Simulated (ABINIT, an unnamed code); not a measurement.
La2O3 (P-3m1), treated twice.

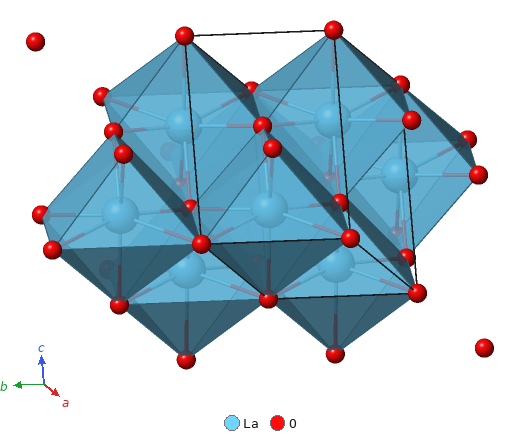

The structure (lanthanum blue, oxygen red). Bonds to atoms that aren't drawn are left out. 2×2×1 cells are drawn. Some periodic images of atoms are drawn too.

The structure is trigonal, space group P-3m1 (No. 164). The conventional cell has a = 3.931 Å, b = 3.931 Å, c = 6.112 Å, α = 90.00°, β = 90.00°, γ = 120.00°. Nearest to La lie 7 O at 2.36 to 2.72 Å. O has 4 La at 2.36 to 2.44 Å nearest. Nearest to O lie 6 La at 2.72 Å. Farther neighbours and most contacts between anions are not listed.

```xyz
5
Lattice="3.9308 0.0000 0.0000 -1.9654 3.4042 0.0000 0.0000 0.0000 6.1120" Properties=species:S:1:pos:R:3 pbc="T T T"
La    1.9654    1.1347    4.6070
La    0.0000    2.2694    1.5050
O     1.9654    1.1347    2.1643
O     0.0000    2.2694    3.9477
O     0.0000    0.0000    0.0000
```

The cell and positions are those that the Materials Project relaxed with its own functionals (PBE, PBE+U or r2SCAN), kept fixed. Spin-orbit coupling is left out unless a run names it.

The first (ABINIT, G0W0 on PBE, norm-conserving files, 3×3×2 mesh, 186 bands, screening to 176.9 eV, Godby-Needs plasmon pole) moved the gap on the mesh from 3.94 eV to 5.08 eV.

Q: What gap does the second give (unnamed code, G0W0 on PBE, norm-conserving files, 3×3×2 mesh, 186 bands, screening to 176.87 eV, Godby-Needs plasmon pole)?

5.14 eV, that is +0.05 eV from the first. The unnamed code solves the quasiparticle equation, where the first program linearises it; linearised, the unnamed code gives 5.141 eV. The starting gaps are 3.940 eV and 3.944 eV, so the corrections differ by +0.049 eV. No run here separates the causes.

In the G0W0 run levels were corrected at 3 k points alone, so a gap called «on the mesh» is the least over those, and an edge elsewhere would be missed.

A denser mesh or path gives a starting gap of 3.85 eV: the GW mesh misses a band edge, so its gaps are not the fundamental one.

Wall times in the study that this comes from, which may hold more runs than are used here (PBE, La2O3, 5 atoms), on shared hosts:

| program | run | k-mesh | cutoff | bands | empty bands | screening cutoff | frequencies | hardware | wall time |
| --- | --- | --- | --- | --- | --- | --- | --- | --- | --- |
| unnamed code | G0W0 | 3×3×2 | 1360.6 eV | – | 166 | 176.9 eV | plasmon pole | 8 threads of AMD EPYC 9R45 (Zen 5) | 4.5 s |

Each time is that of one step. Some steps read the files of earlier runs, which need not all be listed here.

[Paths, hosts, dates, memory and timing lines, banners, echoed tables and standing remarks are left out of the program output.]

[Logs are printed without paths, hosts, clocks, repeated set-up lines and the standing remarks that a program may print on its own settings, such as how far it seeks lower states.]

[Runs of the session that timed out or met a known fault of the program may be left out.]

[Hosts, paths, dates, database ids (printed as entryN), source tags and the programs' standing remarks are cut or masked in the printed files.]

[G0W0 gaps are taken among the corrected bands and points alone; a level outside them can change the order at an edge.]

[Where the unnamed code stands beside ABINIT at settings called matched, ABINIT's density can come from a denser mesh and the files from another edition; pairs whose starting gaps differed by over 0.03 eV were left out, so agreement reads better than it is.]
